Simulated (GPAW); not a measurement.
The Ge K edge of atom 3 in Rb2GeF6 (Fm-3m), with 6 F at 1.81 Å (octahedral, site symmetry m-3m), was computed in 2 ways: full core hole (charged cell) and no core hole. Program and functional: GPAW, LDA, Gaussian full width 1.96 eV up to 4 eV, rising linearly to 3.5 eV at 25 eV; cells of 9 atoms.

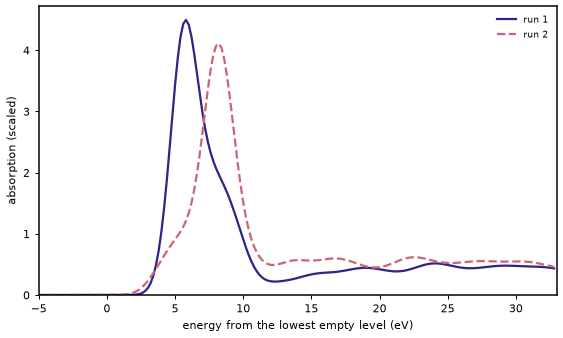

Each run is counted from its own lowest empty level or Fermi level and scaled to a mean of 1 over its first 20 eV.

Which run is which?

Run 1: full core hole (charged cell) (area from −2 to 6 eV 6.9, main maxima 5.8 eV (4.50) and 24.0 eV (0.52)). Run 2: no core hole (area from −2 to 6 eV 2.4, main maxima 8.2 eV (4.11), 16.8 eV (0.60) and 22.6 eV (0.62)). With each curve scaled to its own mean, the area from −2 to 6 eV with the hole is 6.9 against 2.4, and the centre of weight from −1 to 20 eV moves by -1.5 eV, while the pattern of peaks shifts by -2.0 eV: the hole pulls the absorber's empty states down.

Run times and hardware (GPAW, LDA, Rb2GeF6, 9 atoms, cutoff 500 eV), all on 4 MPI ranks of Intel Xeon 6975P-C (Granite Rapids), shared host:

| run | k-mesh | spectrum's k-mesh | empty bands | core hole | wall time |
| --- | --- | --- | --- | --- | --- |
| SCF | 5×5×5 | – | – | – | 7.3 s |
| core-level spectrum | 5×5×5 | 4×4×4 | 92 | – | 14 s |
| core-level spectrum | 4×4×4 | 4×4×4 | 92 | FCH | 13 s |

[Hosts, paths, dates, database ids (printed as entryN), source tags and the programs' standing remarks are cut or masked in the printed files.]

[Lists of maxima count a maximum above −3 eV only where it reaches 4 % of the highest in the window and stands out from its surroundings by 2 % of it (1.5 % where it reaches 55 %); shoulders and weaker maxima are passed over, and of the rest the first, up to two pre-edge ones and the few strongest are named.]
